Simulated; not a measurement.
# C₈H₂₀Ge: single points with varied inputs

How do the results and run time of C₈H₂₀Ge respond when the settings are drawn wide?

The runs use an electronic-structure code, Gaussian basis; the settings change from run to run.

**1. The molecule**

An earlier PBE0-D4 in a triple-zeta def2 set relaxation fixed the geometry.

SMILES `C[CH2][Ge]([CH2]C)([CH2]C)[CH2]C`, 29 atoms, charge 0, spin multiplicity 1.

Atoms are counted from 1 here; the program's logs count them from 0.

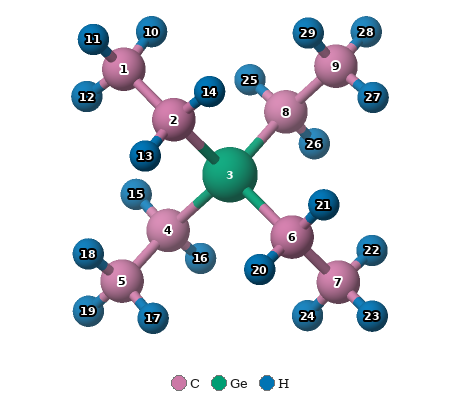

The structure; carbon pink, germanium teal, hydrogen blue; atoms are numbered from 1 in the order of the file.

**2. wB97/def2-TZVPD**

Set apart from the defaults: unrestricted orbitals.

File in.yaml:

```yaml
crystal:
  periodic: [false, false, false]
  atoms:
    - {symbol: C, position_ang: [0.175442, 0.924971, -2.775400]}
    - {symbol: C, position_ang: [0.446235, 1.365758, -1.343230]}
    - {symbol: Ge, position_ang: [-0.004194, -0.000347, 0.000850]}
    - {symbol: C, position_ang: [-1.919088, -0.441267, -0.119464]}
    - {symbol: C, position_ang: [-2.835946, 0.751142, 0.117670]}
    - {symbol: C, position_ang: [0.402446, 0.700931, 1.794856]}
    - {symbol: C, position_ang: [0.095173, -0.280733, 2.917633]}
    - {symbol: C, position_ang: [1.054285, -1.627124, -0.328990]}
    - {symbol: C, position_ang: [2.558414, -1.400909, -0.257320]}
    - {symbol: H, position_ang: [0.753934, 0.034808, -3.038052]}
    - {symbol: H, position_ang: [0.434369, 1.704166, -3.498285]}
    - {symbol: H, position_ang: [-0.879393, 0.679763, -2.927882]}
    - {symbol: H, position_ang: [-0.121183, 2.271339, -1.106575]}
    - {symbol: H, position_ang: [1.500935, 1.629169, -1.215697]}
    - {symbol: H, position_ang: [-2.103262, -0.876601, -1.106685]}
    - {symbol: H, position_ang: [-2.127954, -1.235787, 0.603835]}
    - {symbol: H, position_ang: [-2.682640, 1.185029, 1.109774]}
    - {symbol: H, position_ang: [-2.658353, 1.546057, -0.612119]}
    - {symbol: H, position_ang: [-3.891971, 0.474980, 0.044873]}
    - {symbol: H, position_ang: [-0.162870, 1.628330, 1.930438]}
    - {symbol: H, position_ang: [1.458880, 0.986668, 1.813335]}
    - {symbol: H, position_ang: [0.670297, -1.204912, 2.812010]}
    - {symbol: H, position_ang: [0.331100, 0.136708, 3.900909]}
    - {symbol: H, position_ang: [-0.962285, -0.559425, 2.929693]}
    - {symbol: H, position_ang: [0.771573, -2.019792, -1.310784]}
    - {symbol: H, position_ang: [0.744883, -2.383974, 0.398658]}
    - {symbol: H, position_ang: [2.862828, -1.031537, 0.726005]}
    - {symbol: H, position_ang: [3.119148, -2.321255, -0.445180]}
    - {symbol: H, position_ang: [2.889602, -0.664052, -0.994477]}
basis:
  gaussian: {orbitals: def2-TZVPD}
magnetization: {spin_polarized: true, initial_magnetization: 0}
hamiltonian: {xc: {name: wB97}}
output: {forces: true}
```

Started as:

```sh
dft run in.yaml --threads 4 --pin off --events-out ev --progress --plain --max-ram 46080MiB --backend cuda --devices 0, --max-vram 37GiB
```

Log, cut to the lines that bear on the results:

```text
Functional definition: wB97
  name "wB97"
  cite "Chai & Head-Gordon, J. Chem. Phys. 128, 084106 (2008) doi:10.1063/1.2834918"
  cite "Becke, J. Chem. Phys. 107, 8554 (1997) doi:10.1063/1.475007"
[...]
  # The coefficients of nought are those of the uniform gas.
[...]
      + integral(e_c_pw_opposite_spin*poly(b97_u_opposite, 1, cos1, cos2, cos3, cos4))
2785 factors; their error is unknown
1428 factors; integrals over basis functions are off by at most 3.9e-6 eV
[...]
mean field -65147.60499355 eV, -2394.1303248804 hartree, gradient 3.8e-5 eV, S^2 0.000000; 0 other end points of the search recorded, 0 dependent functions left out
[...]
reference -65147.60497552 eV, -2394.1303242175 hartree; 50, 50 occupied and 480, 480 virtual orbitals, 2785 factors
Total energy: -65147.60497552 eV, -2394.1303242175 hartree
Atom 0 at     0.175442     0.924971    -2.775400 Å, force    -0.009889    -0.001457    -0.136452 eV/Å
Atom 1 at     0.446235     1.365758    -1.343230 Å, force    -0.015758    -0.084296     0.261752 eV/Å
Atom 2 at    -0.004194    -0.000347     0.000850 Å, force    -0.000040    -0.000015    -0.000289 eV/Å
Atom 3 at    -1.919088    -0.441267    -0.119464 Å, force     0.265288    -0.073607    -0.011626 eV/Å
Atom 4 at    -2.835946     0.751142     0.117670 Å, force    -0.111465     0.078353     0.014865 eV/Å
Atom 5 at     0.402446     0.700931     1.794856 Å, force    -0.008204     0.029276    -0.273761 eV/Å
[...]
Atom 13 at     1.500935     1.629169    -1.215697 Å, force     0.037760     0.018236    -0.011443 eV/Å
Atom 14 at    -2.103262    -0.876601    -1.106685 Å, force    -0.024632    -0.014103    -0.033041 eV/Å
Atom 15 at    -2.127954    -1.235787     0.603835 Å, force    -0.025429    -0.026054     0.023813 eV/Å
Atom 16 at    -2.682640     1.185029     1.109774 Å, force     0.020224     0.013803     0.046616 eV/Å
Atom 17 at    -2.658353     1.546057    -0.612119 Å, force     0.021446     0.031364    -0.036522 eV/Å
Atom 18 at    -3.891971     0.474980     0.044873 Å, force    -0.006566     0.002675     0.000465 eV/Å
Atom 19 at    -0.162870     1.628330     1.930438 Å, force    -0.016611     0.033270     0.022679 eV/Å
Atom 20 at     1.458880     0.986668     1.813335 Å, force     0.037481     0.011865     0.018967 eV/Å
Atom 21 at     0.670297    -1.204912     2.812010 Å, force     0.028782    -0.040153    -0.019034 eV/Å
Atom 22 at     0.331100     0.136708     3.900909 Å, force    -0.000180    -0.001484     0.006978 eV/Å
Atom 23 at    -0.962285    -0.559425     2.929693 Å, force    -0.050167    -0.008745    -0.013251 eV/Å
Atom 24 at     0.771573    -2.019792    -1.310784 Å, force     0.004110    -0.025463    -0.035194 eV/Å
Atom 25 at     0.744883    -2.383974     0.398658 Å, force     0.003304    -0.037564     0.022005 eV/Å
Atom 26 at     2.862828    -1.031537     0.726005 Å, force     0.000654     0.021697     0.048252 eV/Å
Atom 27 at     3.119148    -2.321255    -0.445180 Å, force     0.006664    -0.002580    -0.000408 eV/Å
Atom 28 at     2.889602    -0.664052    -0.994477 Å, force     0.001887     0.039360    -0.035199 eV/Å
Dipole moment:    -0.000150     0.000064     0.000032 e Å
```

It took 8.5 s on 1 × H100 (card shared with other runs) with 4 threads of AMD EPYC 7R13, shared host.

Largest force 0.276 eV/Å, dipole 0.00 D, ⟨S²⟩ 0.000.

**3. LC-wPBE/aug-pcseg-2**

in.yaml, as its differences from that of step 2:

```diff
@@ -33,5 +33,4 @@
 basis:
-  gaussian: {orbitals: def2-TZVPD}
-magnetization: {spin_polarized: true, initial_magnetization: 0}
-hamiltonian: {xc: {name: wB97}}
+  gaussian: {orbitals: aug-pcseg-2}
+hamiltonian: {xc: {name: LC-wPBE}}
 output: {forces: true}
```

Same command.

Log, cut to the lines that bear on the results:

```text
Functional definition: LC-wPBE
  name "LC-wPBE"
  cite "Vydrov & Scuseria, J. Chem. Phys. 125, 234109 (2006) doi:10.1063/1.2409292"
  cite "Heyd & Scuseria, J. Chem. Phys. 120, 7274 (2004) doi:10.1063/1.1668634"
  cite "Ernzerhof & Perdew, J. Chem. Phys. 109, 3313 (1998) doi:10.1063/1.476928"
  cite "Perdew, Burke & Ernzerhof, Phys. Rev. Lett. 77, 3865 (1996) doi:10.1103/PhysRevLett.77.3865"
  parent pbe
[...]
3289 factors; their error is unknown
1866 factors; integrals over basis functions are off by at most 1.6e-5 eV
[...]
mean field -65133.93474932 eV, -2393.6279526710 hartree, gradient 1.5e-5 eV, S^2 0.000000; 0 other end points of the search recorded, 5 dependent functions left out
[...]
reference -65133.93474934 eV, -2393.6279526716 hartree; 50, 50 occupied and 832, 832 virtual orbitals, 3289 factors
Total energy: -65133.93474934 eV, -2393.6279526716 hartree
[...]
Atom 19 at    -0.162870     1.628330     1.930438 Å, force     0.042566    -0.072633    -0.001231 eV/Å
Atom 20 at     1.458880     0.986668     1.813335 Å, force    -0.080279    -0.024026     0.007804 eV/Å
Atom 21 at     0.670297    -1.204912     2.812010 Å, force    -0.040936     0.073820     0.004436 eV/Å
Atom 22 at     0.331100     0.136708     3.900909 Å, force    -0.016911    -0.026700    -0.086418 eV/Å
Atom 23 at    -0.962285    -0.559425     2.929693 Å, force     0.080265     0.025979    -0.004271 eV/Å
Atom 24 at     0.771573    -2.019792    -1.310784 Å, force     0.030248     0.026625     0.073946 eV/Å
Atom 25 at     0.744883    -2.383974     0.398658 Å, force     0.032306     0.054272    -0.055500 eV/Å
Atom 26 at     2.862828    -1.031537     0.726005 Å, force    -0.028442    -0.029994    -0.073643 eV/Å
Atom 27 at     3.119148    -2.321255    -0.445180 Å, force    -0.055142     0.072198     0.014600 eV/Å
Atom 28 at     2.889602    -0.664052    -0.994477 Å, force    -0.030461    -0.057355     0.053995 eV/Å
Dipole moment:    -0.000131     0.000056     0.000029 e Å
```

It took 16 s on 1 × H100 (card shared with other runs) with 4 threads of AMD EPYC 7R13, shared host; peak host memory 2.8 GiB.

Largest force 0.208 eV/Å, dipole 0.00 D.

**4. PBE0/x2c-TZVPPall**

Options: charge +1, multiplicity 2, atoms shaken by 0.03 Å.

File in.yaml:

```yaml
crystal:
  periodic: [false, false, false]
  atoms:
    - {symbol: C, position_ang: [0.182787, 0.929500, -2.731423]}
    - {symbol: C, position_ang: [0.466886, 1.335830, -1.366005]}
    - {symbol: Ge, position_ang: [-0.000758, -0.038173, 0.072733]}
    - {symbol: C, position_ang: [-1.913629, -0.450789, -0.103259]}
    - {symbol: C, position_ang: [-2.889388, 0.770500, 0.058149]}
    - {symbol: C, position_ang: [0.346394, 0.688368, 1.869335]}
    - {symbol: C, position_ang: [0.056389, -0.299564, 2.961234]}
    - {symbol: C, position_ang: [1.138817, -1.652207, -0.318178]}
    - {symbol: C, position_ang: [2.591659, -1.443077, -0.243373]}
    - {symbol: H, position_ang: [0.736241, 0.050165, -3.108052]}
    - {symbol: H, position_ang: [0.423127, 1.667662, -3.518019]}
    - {symbol: H, position_ang: [-0.944266, 0.700574, -2.913718]}
    - {symbol: H, position_ang: [-0.141332, 2.286269, -1.123345]}
    - {symbol: H, position_ang: [1.514295, 1.633495, -1.223211]}
    - {symbol: H, position_ang: [-2.109692, -0.833946, -1.109132]}
    - {symbol: H, position_ang: [-2.170369, -1.192348, 0.622873]}
    - {symbol: H, position_ang: [-2.731490, 1.148122, 1.077104]}
    - {symbol: H, position_ang: [-2.671056, 1.485018, -0.621114]}
    - {symbol: H, position_ang: [-3.882259, 0.479410, 0.067629]}
    - {symbol: H, position_ang: [-0.195742, 1.612399, 1.934884]}
    - {symbol: H, position_ang: [1.479605, 1.008532, 1.810835]}
    - {symbol: H, position_ang: [0.654454, -1.233170, 2.753260]}
    - {symbol: H, position_ang: [0.321373, 0.142133, 3.889538]}
    - {symbol: H, position_ang: [-1.022379, -0.560564, 2.891816]}
    - {symbol: H, position_ang: [0.779625, -2.036283, -1.335555]}
    - {symbol: H, position_ang: [0.777248, -2.371672, 0.429305]}
    - {symbol: H, position_ang: [2.890814, -1.082646, 0.783857]}
    - {symbol: H, position_ang: [3.117165, -2.328063, -0.452027]}
    - {symbol: H, position_ang: [2.916939, -0.661873, -0.968335]}
basis:
  gaussian: {orbitals: x2c-TZVPPall}
total_charge: 1
magnetization: {spin_polarized: true, initial_magnetization: 1}
hamiltonian: {xc: {name: PBE0}}
```

The command is unchanged.

Log, cut to the lines that bear on the results:

```text
Functional definition: PBE0
  name "PBE0"
  cite "Adamo & Barone, J. Chem. Phys. 110, 6158 (1999) doi:10.1063/1.478522"
  cite "Perdew, Burke & Ernzerhof, Phys. Rev. Lett. 77, 3865 (1996) doi:10.1103/PhysRevLett.77.3865"
  parent pbe
[...]
3042 factors; their error is unknown
[...]
mean field -65713.96892661 eV, -2414.9438155251 hartree, gradient 9.8e-6 eV, S^2 0.757797; 6 other end points of the search recorded, 0 dependent functions left out
reference -65713.96897214 eV, -2414.9438171980 hartree; 50, 49 occupied and 526, 527 virtual orbitals, 3042 factors
Total energy: -65713.96897214 eV, -2414.9438171980 hartree
Relativity: scalar
```

Wall time 22 s (1 × H100 (card shared with other runs) with 4 threads of AMD EPYC 7R13, shared host).

⟨S²⟩ 0.758.

**5. revPBE0/STO-3G**

This run has charge +1, multiplicity 2, high accuracy, the search for lower states set to full.

File in.yaml:

```yaml
crystal:
  periodic: [false, false, false]
  atoms:
    - {symbol: C, position_ang: [0.175442, 0.924971, -2.775400]}
    - {symbol: C, position_ang: [0.446235, 1.365758, -1.343230]}
    - {symbol: Ge, position_ang: [-0.004194, -0.000347, 0.000850]}
    - {symbol: C, position_ang: [-1.919088, -0.441267, -0.119464]}
    - {symbol: C, position_ang: [-2.835946, 0.751142, 0.117670]}
    - {symbol: C, position_ang: [0.402446, 0.700931, 1.794856]}
    - {symbol: C, position_ang: [0.095173, -0.280733, 2.917633]}
    - {symbol: C, position_ang: [1.054285, -1.627124, -0.328990]}
    - {symbol: C, position_ang: [2.558414, -1.400909, -0.257320]}
    - {symbol: H, position_ang: [0.753934, 0.034808, -3.038052]}
    - {symbol: H, position_ang: [0.434369, 1.704166, -3.498285]}
    - {symbol: H, position_ang: [-0.879393, 0.679763, -2.927882]}
    - {symbol: H, position_ang: [-0.121183, 2.271339, -1.106575]}
    - {symbol: H, position_ang: [1.500935, 1.629169, -1.215697]}
    - {symbol: H, position_ang: [-2.103262, -0.876601, -1.106685]}
    - {symbol: H, position_ang: [-2.127954, -1.235787, 0.603835]}
    - {symbol: H, position_ang: [-2.682640, 1.185029, 1.109774]}
    - {symbol: H, position_ang: [-2.658353, 1.546057, -0.612119]}
    - {symbol: H, position_ang: [-3.891971, 0.474980, 0.044873]}
    - {symbol: H, position_ang: [-0.162870, 1.628330, 1.930438]}
    - {symbol: H, position_ang: [1.458880, 0.986668, 1.813335]}
    - {symbol: H, position_ang: [0.670297, -1.204912, 2.812010]}
    - {symbol: H, position_ang: [0.331100, 0.136708, 3.900909]}
    - {symbol: H, position_ang: [-0.962285, -0.559425, 2.929693]}
    - {symbol: H, position_ang: [0.771573, -2.019792, -1.310784]}
    - {symbol: H, position_ang: [0.744883, -2.383974, 0.398658]}
    - {symbol: H, position_ang: [2.862828, -1.031537, 0.726005]}
    - {symbol: H, position_ang: [3.119148, -2.321255, -0.445180]}
    - {symbol: H, position_ang: [2.889602, -0.664052, -0.994477]}
basis:
  gaussian: {orbitals: STO-3G}
total_charge: 1
magnetization: {spin_polarized: true, initial_magnetization: 1}
hamiltonian: {xc: {name: revPBE0}}
accuracy: high
scf: {lower_state_search: full}
```

Started as:

```sh
dft run in.yaml --threads 4 --pin off --events-out ev --progress --plain --max-ram 46080MiB --backend cpu
```

Log, cut to the lines that bear on the results:

```text
Functional definition: revPBE0
  name "revPBE0"
  cite "Zhang & Yang, Phys. Rev. Lett. 80, 890 (1998) doi:10.1103/PhysRevLett.80.890"
  cite "Adamo & Barone, J. Chem. Phys. 110, 6158 (1999) doi:10.1063/1.478522"
  cite "Perdew, Burke & Ernzerhof, Phys. Rev. Lett. 77, 3865 (1996) doi:10.1103/PhysRevLett.77.3865"
[...]
1796 factors; integrals over basis functions are off by at most 5.4e-9 eV
[...]
mean field -64378.22815514 eV, -2365.8562475711 hartree, gradient 1.5e-8 eV, S^2 0.751451; 15 other end points of the search recorded, 0 dependent functions left out
reference -64378.22815898 eV, -2365.8562477123 hartree; 50, 49 occupied and 28, 29 virtual orbitals, 1796 factors
Total energy: -64378.22815898 eV, -2365.8562477123 hartree
```

It took 40 s on 4 threads of AMD EPYC 7R13, shared host.

⟨S²⟩ 0.751.

**6. BLYP/x2c-TZVPPall**

Options: atoms shaken by 0.03 Å, the search for lower states set to light.

File in.yaml:

```yaml
crystal:
  periodic: [false, false, false]
  atoms:
    - {symbol: C, position_ang: [0.187764, 0.958570, -2.799264]}
    - {symbol: C, position_ang: [0.468650, 1.372724, -1.358296]}
    - {symbol: Ge, position_ang: [-0.011553, 0.026218, 0.019569]}
    - {symbol: C, position_ang: [-1.913771, -0.436089, -0.131572]}
    - {symbol: C, position_ang: [-2.859522, 0.792812, 0.143140]}
    - {symbol: C, position_ang: [0.457795, 0.618903, 1.861816]}
    - {symbol: C, position_ang: [0.098638, -0.315748, 2.928186]}
    - {symbol: C, position_ang: [1.031315, -1.606697, -0.384181]}
    - {symbol: C, position_ang: [2.554512, -1.410109, -0.234529]}
    - {symbol: H, position_ang: [0.742489, 0.047684, -3.062003]}
    - {symbol: H, position_ang: [0.459537, 1.726556, -3.501013]}
    - {symbol: H, position_ang: [-0.951894, 0.668908, -2.932444]}
    - {symbol: H, position_ang: [-0.119901, 2.297046, -1.104712]}
    - {symbol: H, position_ang: [1.513706, 1.624198, -1.249643]}
    - {symbol: H, position_ang: [-2.123780, -0.873558, -1.153575]}
    - {symbol: H, position_ang: [-2.089403, -1.241353, 0.594110]}
    - {symbol: H, position_ang: [-2.659221, 1.183939, 1.136703]}
    - {symbol: H, position_ang: [-2.657467, 1.554787, -0.607304]}
    - {symbol: H, position_ang: [-3.889844, 0.484541, 0.102616]}
    - {symbol: H, position_ang: [-0.197639, 1.648899, 1.960546]}
    - {symbol: H, position_ang: [1.445759, 1.090184, 1.847108]}
    - {symbol: H, position_ang: [0.637855, -1.184707, 2.775338]}
    - {symbol: H, position_ang: [0.369280, 0.177348, 3.918943]}
    - {symbol: H, position_ang: [-0.934003, -0.520061, 2.914353]}
    - {symbol: H, position_ang: [0.755445, -2.046463, -1.303228]}
    - {symbol: H, position_ang: [0.743881, -2.398157, 0.362587]}
    - {symbol: H, position_ang: [2.829167, -0.993336, 0.717411]}
    - {symbol: H, position_ang: [3.150655, -2.330471, -0.488192]}
    - {symbol: H, position_ang: [2.886934, -0.650657, -0.968774]}
basis:
  gaussian: {orbitals: x2c-TZVPPall}
hamiltonian: {xc: {name: BLYP}}
scf: {lower_state_search: light}
output: {forces: true}
```

Started as:

```sh
dft run in.yaml --threads 4 --pin off --events-out ev --progress --plain --max-ram 46080MiB --backend cuda --devices 0, --max-vram 37GiB
```

Log, cut to the lines that bear on the results:

```text
Functional definition: BLYP
  name "BLYP"
  cite "Becke, Phys. Rev. A 38, 3098 (1988) doi:10.1103/PhysRevA.38.3098"
  cite "Lee, Yang & Parr, Phys. Rev. B 37, 785 (1988) doi:10.1103/PhysRevB.37.785"
[...]
3000 factors; their error is unknown
[...]
mean field -65737.41355454 eV, -2415.8053897099 hartree, gradient 8.8e-5 eV, S^2 0.000000; 0 other end points of the search recorded, 0 dependent functions left out
[...]
reference -65737.41414785 eV, -2415.8054115138 hartree; 50, 50 occupied and 526, 526 virtual orbitals, 3000 factors
Total energy: -65737.41414785 eV, -2415.8054115138 hartree
Relativity: scalar
Atom 0 at     0.187764     0.958570    -2.799264 Å, force    -2.078385    -1.427927     0.206409 eV/Å
Atom 1 at     0.468650     1.372724    -1.358296 Å, force    -0.888006     0.940643     0.332769 eV/Å
[...]
Atom 19 at    -0.197639     1.648899     1.960546 Å, force     1.083885    -2.054810    -0.089052 eV/Å
Atom 20 at     1.445759     1.090184     1.847108 Å, force     0.368477    -0.601188     0.252984 eV/Å
Atom 21 at     0.637855    -1.184707     2.775338 Å, force     1.106230    -2.204769     0.243757 eV/Å
Atom 22 at     0.369280     0.177348     3.918943 Å, force    -0.334610    -0.933499    -0.644632 eV/Å
Atom 23 at    -0.934003    -0.520061     2.914353 Å, force    -1.463739    -0.417662     0.164162 eV/Å
Atom 24 at     0.755445    -2.046463    -1.303228 Å, force    -0.229938    -0.318006    -1.455210 eV/Å
Atom 25 at     0.743881    -2.398157     0.362587 Å, force    -0.059785     0.520992    -0.316942 eV/Å
Atom 26 at     2.829167    -0.993336     0.717411 Å, force     0.209069    -0.121968     0.758891 eV/Å
Atom 27 at     3.150655    -2.330471    -0.488192 Å, force    -0.429723     0.558733     0.502605 eV/Å
Atom 28 at     2.886934    -0.650657    -0.968774 Å, force     0.064876    -0.140974     0.059794 eV/Å
Dipole moment:    -0.022094     0.023912     0.038161 e Å
```

Wall time 7.5 s (1 × H100 (card shared with other runs) with 4 threads of AMD EPYC 7R13, shared host).

Largest force 5.106 eV/Å, dipole 0.24 D.

**7. r2SCAN0/cc-pVDZ**

Options: D4 dispersion.

File in.yaml:

```yaml
crystal:
  periodic: [false, false, false]
  atoms:
    - {symbol: C, position_ang: [0.175442, 0.924971, -2.775400]}
    - {symbol: C, position_ang: [0.446235, 1.365758, -1.343230]}
    - {symbol: Ge, position_ang: [-0.004194, -0.000347, 0.000850]}
    - {symbol: C, position_ang: [-1.919088, -0.441267, -0.119464]}
    - {symbol: C, position_ang: [-2.835946, 0.751142, 0.117670]}
    - {symbol: C, position_ang: [0.402446, 0.700931, 1.794856]}
    - {symbol: C, position_ang: [0.095173, -0.280733, 2.917633]}
    - {symbol: C, position_ang: [1.054285, -1.627124, -0.328990]}
    - {symbol: C, position_ang: [2.558414, -1.400909, -0.257320]}
    - {symbol: H, position_ang: [0.753934, 0.034808, -3.038052]}
    - {symbol: H, position_ang: [0.434369, 1.704166, -3.498285]}
    - {symbol: H, position_ang: [-0.879393, 0.679763, -2.927882]}
    - {symbol: H, position_ang: [-0.121183, 2.271339, -1.106575]}
    - {symbol: H, position_ang: [1.500935, 1.629169, -1.215697]}
    - {symbol: H, position_ang: [-2.103262, -0.876601, -1.106685]}
    - {symbol: H, position_ang: [-2.127954, -1.235787, 0.603835]}
    - {symbol: H, position_ang: [-2.682640, 1.185029, 1.109774]}
    - {symbol: H, position_ang: [-2.658353, 1.546057, -0.612119]}
    - {symbol: H, position_ang: [-3.891971, 0.474980, 0.044873]}
    - {symbol: H, position_ang: [-0.162870, 1.628330, 1.930438]}
    - {symbol: H, position_ang: [1.458880, 0.986668, 1.813335]}
    - {symbol: H, position_ang: [0.670297, -1.204912, 2.812010]}
    - {symbol: H, position_ang: [0.331100, 0.136708, 3.900909]}
    - {symbol: H, position_ang: [-0.962285, -0.559425, 2.929693]}
    - {symbol: H, position_ang: [0.771573, -2.019792, -1.310784]}
    - {symbol: H, position_ang: [0.744883, -2.383974, 0.398658]}
    - {symbol: H, position_ang: [2.862828, -1.031537, 0.726005]}
    - {symbol: H, position_ang: [3.119148, -2.321255, -0.445180]}
    - {symbol: H, position_ang: [2.889602, -0.664052, -0.994477]}
basis:
  gaussian: {orbitals: cc-pVDZ}
hamiltonian: {xc: {name: r2SCAN0}, dispersion: d4}
```

Started as:

```sh
dft run in.yaml --threads 4 --pin off --events-out ev --progress --plain --max-ram 46080MiB --backend cpu
```

Log, cut to the lines that bear on the results:

```text
Functional definition: r2SCAN0
  name "r2SCAN0"
  cite "Bursch, Neugebauer, Ehlert & Grimme, J. Chem. Phys. 156, 134105 (2022) doi:10.1063/5.0086040"
  cite "Furness, Kaplan, Ning, Perdew & Sun, J. Phys. Chem. Lett. 11, 8208 (2020) doi:10.1021/acs.jpclett.0c02405"
  cite "Furness, Kaplan, Ning, Perdew & Sun, J. Phys. Chem. Lett. 11, 9248 (2020) doi:10.1021/acs.jpclett.0c03077"
  parent r2scan
[...]
3098 factors; their error is unknown
[...]
mean field -65134.31537212 eV, -2393.6419403007 hartree, gradient 6.4e-5 eV, S^2 0.000000; 0 other end points of the search recorded, 0 dependent functions left out
reference -65134.31538416 eV, -2393.6419407434 hartree; 50, 50 occupied and 189, 189 virtual orbitals, 3098 factors
Total energy: -65134.56729786 eV, -2393.6511984010 hartree
```

Wall time 9 s (4 threads of AMD EPYC 7R13, shared host).

(Part 1 of 2 ends here.)
